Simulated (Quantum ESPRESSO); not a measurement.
# The (110) face of bcc K (4-atom slab): surface electronic structure, part 7 of 7

How far below the vacuum do the levels of the (110) face of bcc K (4-atom slab) lie, and where along the normal do they sit?

Quantum ESPRESSO 7.5; DFT, PBE, plane waves, ultrasoft GBRV pseudopotentials, scalar-relativistic.

So far, work function, upper face (eV): step 7 (planar potential and vacuum level) 2.40.

### 9. Bands by layer

The bands are solved at chosen points on the fixed potential, and their plane-wave coefficients give each state's share by layer.

The input, bands.in:

```
&control
  calculation = 'bands'
  prefix = 'pes'
  outdir = './tmp'
  pseudo_dir = './pp'
  verbosity = 'high'
/
&system
  ibrav = 0
  nat = 4
  ntyp = 1
  ecutwfc = 40.0
  ecutrho = 200.0
  occupations = 'smearing'
  nbnd = 34
  smearing = 'fd'
  degauss = 0.00367
/
&electrons
  conv_thr = 2.4e-08
  mixing_beta = 0.3
  electron_maxstep = 120
  mixing_mode = 'local-TF'
  diago_full_acc = .true.
/
ATOMIC_SPECIES
K 39.0983 k_pbe_v1.4.uspp.F.UPF
CELL_PARAMETERS angstrom
 4.524982670 0.000000000 0.000000000
 -6.033308710 4.266194380 0.000000000
 0.000000000 0.000000000 24.083898970
ATOMIC_POSITIONS crystal
K 0.999999700 1.000000000 0.730110120
K 0.999999800 0.500000000 0.576703360
K 0.999999700 1.000000000 0.423296620
K 0.999999800 0.500000000 0.269889860
K_POINTS crystal
40
 0.50000000 0.00000000 0.00000000 1
 0.45833333 0.00000000 0.00000000 1
 0.41666667 0.00000000 0.00000000 1
 0.37500000 0.00000000 0.00000000 1
 0.33333333 0.00000000 0.00000000 1
 0.29166667 0.00000000 0.00000000 1
 ! [... 32 more points ...]
 0.05000000 0.05000000 0.00000000 1
 0.02500000 0.02500000 0.00000000 1
```

Command:

```
$ OMP_NUM_THREADS=1 mpirun -n 4 pw.x -nk 4 -in bands.in > bands.out
```

Log:

```text
[banner, memory and clock lines left out]
Program PWSCF v.7.5 starts

          URL

     Atomic positions and unit cell read from directory:
     ./tmp/pes.save/

     Message from routine setup:
     using ibrav=0 with symmetry is DISCOURAGED, use correct ibrav instead

     G-vector sticks info

     bravais-lattice index     =            0
     lattice parameter (alat)  =       8.5510  a.u.
     unit-cell volume          =    3137.4799 (a.u.)^3
     number of atoms/cell      =            4
     number of atomic types    =            1
     number of electrons       =        36.00
     number of Kohn-Sham states=           34
     kinetic-energy cutoff     =      40.0000  Ry
     charge density cutoff     =     200.0000  Ry
     Exchange-correlation=  SLA  PW   PBX  PBC
                           (   1   4   3   4   0   0   0)

     celldm(1)=   8.550978  celldm(2)=   0.000000  celldm(3)=   0.000000
     celldm(4)=   0.000000  celldm(5)=   0.000000  celldm(6)=   0.000000

     crystal axes: (cart. coord. in units of alat)
               a(1) = (   1.000000   0.000000   0.000000 )
               a(2) = (  -1.333333   0.942809   0.000000 )
               a(3) = (   0.000000   0.000000   5.322429 )

     reciprocal axes: (cart. coord. in units 2 pi/alat)
               b(1) = (  1.000000  1.414213 -0.000000 )
               b(2) = (  0.000000  1.060660  0.000000 )
               b(3) = (  0.000000 -0.000000  0.187884 )

     PseudoPot. # 1 for K  read from file:
     ./pp/k_pbe_v1.4.uspp.F.UPF
     Pseudo is Ultrasoft + core correction, Zval =  9.0
     Generated by new atomic code, or converted to UPF format
     Using radial grid of  841 points,  6 beta functions with:
                l(1) =   0
                l(2) =   0
                l(3) =   1
                l(4) =   1
                l(5) =   2
                l(6) =   2
     Q(r) pseudized with  6 coefficients,  rinner =    1.500   1.500   1.500
                                                       1.500   1.500

     atomic species   valence    mass     pseudopotential
     K                 9.00    39.09830     K ( 1.00)

      4 Sym. Ops., with inversion, found ( 2 have fractional translation)

                                    s                        frac. trans.

      isym =  1     identity

 cryst.   s( 1) = (     1          0          0      )
                  (     0          1          0      )
                  (     0          0          1      )

 cart.    s( 1) = (  1.0000000 -0.0000000  0.0000000 )
                  (  0.0000000  1.0000000  0.0000000 )
                  (  0.0000000  0.0000000  1.0000000 )

      isym =  2     180 deg rotation - cart. axis [0,0,1]

 cryst.   s( 2) = (    -1          0          0      )
                  (     0         -1          0      )
                  (     0          0          1      )

 cart.    s( 2) = ( -1.0000000  0.0000000  0.0000000 )
                  (  0.0000000 -1.0000000  0.0000000 )
                  (  0.0000000  0.0000000  1.0000000 )

      isym =  3     inversion

 cryst.   s( 3) = (    -1          0          0      )    f =(  0.0000005 )
                  (     0         -1          0      )       (  0.5000000 )
                  (     0          0         -1      )       (  0.0000000 )

 cart.    s( 3) = ( -1.0000000  0.0000000  0.0000000 )    f =( -0.6666660 )
                  (  0.0000000 -1.0000000  0.0000000 )       (  0.4714045 )
                  (  0.0000000  0.0000000 -1.0000000 )       (  0.0000001 )

      isym =  4     inv. 180 deg rotation - cart. axis [0,0,1]

 cryst.   s( 4) = (     1          0          0      )    f =(  0.0000001 )
                  (     0          1          0      )       (  0.5000000 )
                  (     0          0         -1      )       (  0.0000000 )

 cart.    s( 4) = (  1.0000000 -0.0000000  0.0000000 )    f =( -0.6666664 )
                  (  0.0000000  1.0000000  0.0000000 )       (  0.4714045 )
                  (  0.0000000  0.0000000 -1.0000000 )       (  0.0000001 )

   Cartesian axes

     site n.     atom                  positions (alat units)
         1        K      tau(   1) = (  -0.3333333   0.9428090   3.8859593  )
         2        K      tau(   2) = (   0.3333333   0.4714045   3.0694627  )
         3        K      tau(   3) = (  -0.3333333   0.9428090   2.2529662  )
         4        K      tau(   4) = (   0.3333333   0.4714045   1.4364696  )

   Crystallographic axes

     site n.     atom                  positions (cryst. coord.)
         1        K      tau(   1) = (  0.9999997  1.0000000  0.7301101  )
         2        K      tau(   2) = (  0.9999998  0.5000000  0.5767034  )
         3        K      tau(   3) = (  0.9999997  1.0000000  0.4232966  )
         4        K      tau(   4) = (  0.9999998  0.5000000  0.2698899  )

     number of k points=    40  Fermi-Dirac smearing, width (Ry)=  0.0037
                       cart. coord. in units 2pi/alat
        k(    1) = (   0.5000000   0.7071066   0.0000000), wk =   0.0500000
        k(    2) = (   0.4583333   0.6481811   0.0000000), wk =   0.0500000
        k(    3) = (   0.4166667   0.5892555   0.0000000), wk =   0.0500000
        k(    4) = (   0.3750000   0.5303300   0.0000000), wk =   0.0500000
        k(    5) = (   0.3333333   0.4714044   0.0000000), wk =   0.0500000
        k(    6) = (   0.2916667   0.4124789   0.0000000), wk =   0.0500000
        k(    7) = (   0.2500000   0.3535533   0.0000000), wk =   0.0500000
        k(    8) = (   0.2083333   0.2946278   0.0000000), wk =   0.0500000
        k(    9) = (   0.1666667   0.2357022   0.0000000), wk =   0.0500000
        k(   10) = (   0.1250000   0.1767767   0.0000000), wk =   0.0500000
[...]
cryst. coord.
[...]
k(   36) = (   0.1250000   0.1250000   0.0000000), wk =   0.0500000
        k(   37) = (   0.1000000   0.1000000   0.0000000), wk =   0.0500000
        k(   38) = (   0.0750000   0.0750000   0.0000000), wk =   0.0500000
        k(   39) = (   0.0500000   0.0500000   0.0000000), wk =   0.0500000
        k(   40) = (   0.0250000   0.0250000   0.0000000), wk =   0.0500000

     Dense  grid:   149973 G-vectors     FFT dimensions: (  40,  64, 216)

     Smooth grid:   107141 G-vectors     FFT dimensions: (  36,  60, 192)

     Dynamical RAM for                 wfc:       6.95 MB

     Dynamical RAM for     wfc (w. buffer):       6.95 MB

     Dynamical RAM for           str. fact:       2.29 MB

     Dynamical RAM for           local pot:       0.00 MB

     Dynamical RAM for          nlocal pot:      14.73 MB

     Dynamical RAM for                qrad:       1.14 MB

     Dynamical RAM for          rho,v,vnew:      19.52 MB

     Dynamical RAM for           G-vectors:       9.40 MB

     Dynamical RAM for          h,s,v(r/c):       0.21 MB

     Dynamical RAM for          <psi|beta>:       0.04 MB

     Dynamical RAM for                 psi:      13.91 MB

     Dynamical RAM for                hpsi:      13.91 MB

     Dynamical RAM for                spsi:      13.91 MB

     Dynamical RAM for      wfcinit/wfcrot:      13.93 MB

     Dynamical RAM for           addusdens:     110.41 MB

     The potential is recalculated from file :
     ./tmp/pes.save/charge-density

     negative rho (up, down):  1.462E-08 0.000E+00
     Starting wfcs are   32 randomized atomic wfcs +    2 random wfcs

     Band Structure Calculation
     Davidson diagonalization with overlap

     Computing kpt #:     1  of    10 on this pool
     c_bands:  1 eigenvalues not converged

     Computing kpt #:     2  of    10 on this pool

     Computing kpt #:     3  of    10 on this pool
     c_bands:  1 eigenvalues not converged

     Computing kpt #:     4  of    10 on this pool
     c_bands:  1 eigenvalues not converged

     Computing kpt #:     5  of    10 on this pool
     c_bands:  1 eigenvalues not converged

     Computing kpt #:     6  of    10 on this pool

     Computing kpt #:     7  of    10 on this pool

     Computing kpt #:     8  of    10 on this pool
     c_bands:  1 eigenvalues not converged

     Computing kpt #:     9  of    10 on this pool

     Computing kpt #:    10  of    10 on this pool
     c_bands:  1 eigenvalues not converged

     ethr =  6.67E-11,  avg # of iterations =112.9

     End of band structure calculation

          k = 0.5000 0.7071 0.0000 ( 13252 PWs)   bands (ev):

   -31.9895 -31.9895 -31.7842 -31.7823 -15.4931 -15.4931 -15.4742 -15.4740
   -15.4616 -15.4616 -15.3004 -15.2893 -15.2773 -15.2659 -15.2634 -15.2393
     0.9030   1.0903   1.2690   1.2853   1.6424   1.7429   1.9747   2.3209
     2.3978   3.3786   3.5208   3.5426   3.6498   3.7792   3.8074   3.8527
     4.2205   4.5965

          k = 0.4583 0.6482 0.0000 ( 13316 PWs)   bands (ev):

   -31.9896 -31.9896 -31.7842 -31.7824 -15.4921 -15.4921 -15.4743 -15.4742
   -15.4623 -15.4622 -15.2993 -15.2885 -15.2780 -15.2683 -15.2614 -15.2398
     0.9475   1.1116   1.3076   1.3096   1.6679   1.7556   1.9034   2.3466
     2.4285   3.0367   3.2549   3.3263   3.7614   3.7854   3.7875   4.0899
     4.2158   4.4151

          k = 0.4167 0.5893 0.0000 ( 13320 PWs)   bands (ev):

   -31.9897 -31.9897 -31.7843 -31.7827 -15.4888 -15.4886 -15.4745 -15.4745
   -15.4632 -15.4632 -15.2956 -15.2854 -15.2790 -15.2714 -15.2583 -15.2409
[...]
4.2692   4.5996

          k = 0.3750 0.5303 0.0000 ( 13366 PWs)   bands (ev):

[...]
4.4913   4.8378

          k = 0.3333 0.4714 0.0000 ( 13382 PWs)   bands (ev):

[...]
4.4816   4.6084

          k = 0.2917 0.4125 0.0000 ( 13434 PWs)   bands (ev):

[...]
4.1557   4.3623

          k = 0.2500 0.3536 0.0000 ( 13426 PWs)   bands (ev):

[...]
4.1360   4.5206

          k = 0.2083 0.2946 0.0000 ( 13410 PWs)   bands (ev):

[...]
4.3258   4.7366

          k = 0.1667 0.2357 0.0000 ( 13442 PWs)   bands (ev):

[...]
4.4704   4.9474

          k = 0.1250 0.1768 0.0000 ( 13424 PWs)   bands (ev):

[...]
k = 0.1250 0.3094 0.0000 ( 13420 PWs)   bands (ev):

[...]
4.5718   4.8309

          k = 0.1000 0.2475 0.0000 ( 13412 PWs)   bands (ev):

[...]
4.7502   5.0189

          k = 0.0750 0.1856 0.0000 ( 13411 PWs)   bands (ev):

[...]
4.9726   5.0671

          k = 0.0500 0.1237 0.0000 ( 13423 PWs)   bands (ev):

[...]
3.2222   3.2902   3.4252   3.7832   4.2372   4.3635   4.3768   4.8398
     5.0296   5.2142

          k = 0.0250 0.0619 0.0000 ( 13422 PWs)   bands (ev):

   -31.9936 -31.9936 -31.7886 -31.7863 -15.4850 -15.4848 -15.4365 -15.4364
   -15.4306 -15.4305 -15.2808 -15.2522 -15.2430 -15.2387 -15.2321 -15.2321
    -1.7100  -1.3366  -0.7150   0.0764   0.9739   1.6512   2.1718   3.1538
     3.2535   3.4675   3.6509   3.9988   4.3901   4.4094   4.4771   4.7813
     5.0394   5.2547

     XML data file, pseudopotentials, collected wavefunctions

                                        0.00s GPU  (    1189 calls)
```

Elapsed: 2 min, on 4 MPI ranks of Intel Xeon 6975P-C (Granite Rapids), shared host.

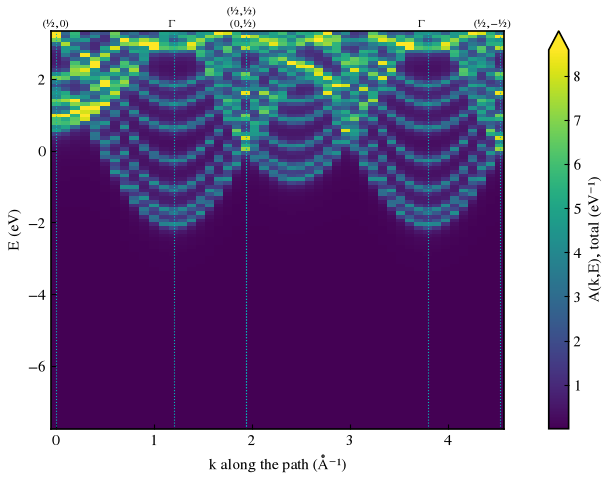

A(k,E), total over k along the path and E. Zero: Fermi level.

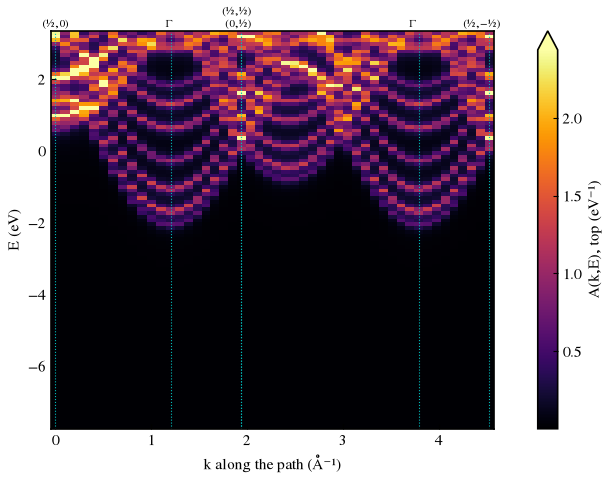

A(k,E), top over k along the path and E. Zero: Fermi level.

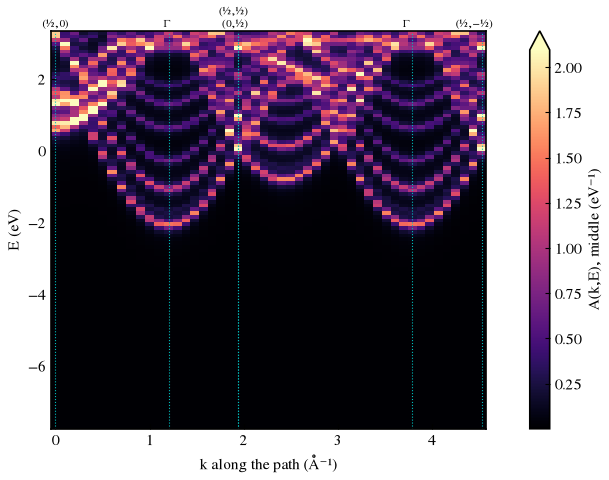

A(k,E), middle over k along the path and E. Zero: Fermi level.

Peaks of A(k,E) at the labelled points: for each region the eleven nearest the zero at most, each over 6 % of that point's highest, and the highest may be left out; weight and spread sum the levels within three half widths or 0.3 eV, so near peaks share levels. Peaks of the spectral function, the first 40 of 111 rows:

```
point  weight on  E (eV)  A (1/eV)  weight near the peak  rms spread of levels (eV)
(½,0)      total    0.58     5.077                     2                      0.094
(½,0)      total    0.78     6.076                     4                      0.155
(½,0)      total    0.96     9.058                     3                      0.088
(½,0)      total    1.34     6.565                     2                       0.05
(½,0)      total     1.4     6.613                     3                      0.139
(½,0)      total    1.66     5.145                     2                      0.116
(½,0)      total    2.04     6.934                     2                      0.038
(½,0)      total    3.22        11                     6                       0.15
(½,0)        top     0.6     0.797                 0.275                      0.094
(½,0)        top    0.96     2.637                 0.749                      0.071
(½,0)        top    1.42     1.896                 0.704                       0.12
(½,0)        top    1.64     1.008                 0.498                      0.108
(½,0)        top    2.04     2.775                 0.826                      0.038
(½,0)        top     3.2     2.895                 1.469                      0.146
(½,0)     middle    0.58     1.833                  0.79                      0.094
(½,0)     middle    0.76     1.983                   0.9                      0.126
(½,0)     middle    1.34     2.372                 0.697                      0.047
(½,0)     middle    1.66     1.556                  0.56                      0.114
(½,0)     middle    2.06     0.411                 0.084                      0.036
(½,0)     middle    3.22     2.278                 1.412                      0.152
    Γ      total   -2.06     4.161                     1                          0
    Γ      total    -1.7      4.23                     1                          0
    Γ      total   -1.08     4.094                     1                          0
    Γ      total   -0.28     4.097                     1                          0
    Γ      total    0.62     4.063                     1                          0
    Γ      total     1.3     4.181                     1                          0
    Γ      total    1.82     4.163                     1                          0
    Γ      total    2.84     5.923                     2                      0.052
    Γ      total     2.9     5.998                     2                      0.052
    Γ      total    3.24      5.14                     2                       0.09
    Γ        top   -2.06     0.648                 0.146                          0
    Γ        top    -1.7      1.38                 0.335                          0
    Γ        top   -1.08     1.312                 0.322                          0
    Γ        top   -0.28     1.024                 0.249                          0
    Γ        top    0.62     1.229                 0.304                          0
    Γ        top     1.3     1.354                 0.329                          0
    Γ        top    1.82     0.743                 0.173                          0
    Γ        top     2.9     1.295                 0.412                      0.052
    Γ        top    3.24     1.091                 0.563                      0.084
    Γ     middle   -2.06     1.519                 0.381                          0
```

States with weight above 0.08 nearest the zero at (½,0) of the zone, within the window kept, -2.1 to 3.3 eV (levels that the program groups as degenerate share a row):

```
E (eV)  weight, total  weight, top  weight, middle
  0.58           1.00         0.14            0.38
  0.77           1.00         0.13            0.41
  0.95           1.00         0.34            0.06
  0.96           1.00         0.28            0.05
  1.32           1.00         0.21            0.47
  1.42           1.00         0.34            0.23
  1.65           1.00         0.16            0.33
  2.00           1.00         0.42            0.03
  2.08           1.00         0.40            0.06
  3.06           1.00         0.33            0.14
```

States with weight above 0.08 nearest the zero at Γ of the zone, within the window kept, -2.1 to 3.3 eV (levels that the program groups as degenerate share a row):

```
E (eV)  weight, total  weight, top  weight, middle
 -2.07           1.00         0.15            0.38
 -1.70           1.00         0.34            0.05
 -1.07           1.00         0.32            0.31
 -0.28           1.00         0.25            0.17
  0.63           1.00         0.30            0.15
  1.30           1.00         0.33            0.15
  1.82           1.00         0.17            0.10
  2.82           1.00         0.18            0.08
  2.92           1.00         0.23            0.21
  3.24           1.00         0.18            0.32
```

States with weight above 0.08 nearest the zero at (0,½) of the zone, within the window kept, -2.1 to 3.3 eV (levels that the program groups as degenerate share a row):

```
E (eV)  weight, total  weight, top  weight, middle
  0.07           2.00         0.28            0.80
  0.38           2.00         0.62            0.10
  0.94           2.00         0.61            0.68
  1.61           2.00         0.65            0.23
  2.09           2.00         0.59            0.30
  2.89           2.00         0.37            0.68
  3.18           2.00         0.71            0.15
```

States with weight above 0.08 nearest the zero at (½,½) of the zone, within the window kept, -2.1 to 3.3 eV (levels that the program groups as degenerate share a row):

```
E (eV)  weight, total  weight, top  weight, middle
  0.07           2.00         0.28            0.80
  0.38           2.00         0.62            0.10
  0.94           2.00         0.61            0.68
  1.61           2.00         0.65            0.23
  2.09           2.00         0.59            0.30
  2.89           2.00         0.37            0.68
  3.18           2.00         0.71            0.15
```

### 10. Results

```yaml
work_function: 2.40 eV
```

The Fermi level of the (110) face of bcc K (4-atom slab) lies 2.40 eV below the vacuum. At 21.2 eV the valence spectrum has its highest listed peaks within 10.8 eV at 0.3 eV (K 4s) and 0.6 eV (K 4s). At 1486.7 eV the valence spectrum has its highest listed peaks within 13 eV at 0.3 eV (K 4s) and 0.6 eV (K 4s), and the deeper K 3p line at 15.7 eV is higher still (without the spin–orbit splitting that a measurement shows). The shell named is the one with most of the intensity, cross sections included, not always the one with most states there. Small or evenly spaced maxima in the DOS and spectra can be ripples of the k-mesh or the slab's few quantum-well levels. The slab's own atoms span 11.1 Å, so bulk bands appear as a few quantum-well levels, and states of the two faces can mix.

[Logs are printed without paths, hosts, clocks, repeated set-up lines and the standing remarks that a program may print on its own settings, such as how far it seeks lower states.]

[Hosts, paths, dates, database ids (printed as entryN), source tags and the programs' standing remarks are cut or masked in the printed files.]

[Maps of the electrostatic potential energy from the unnamed code leave out the sawtooth potential of an applied field or a dipole correction, so their vacuum need not be flat; work functions include it.]
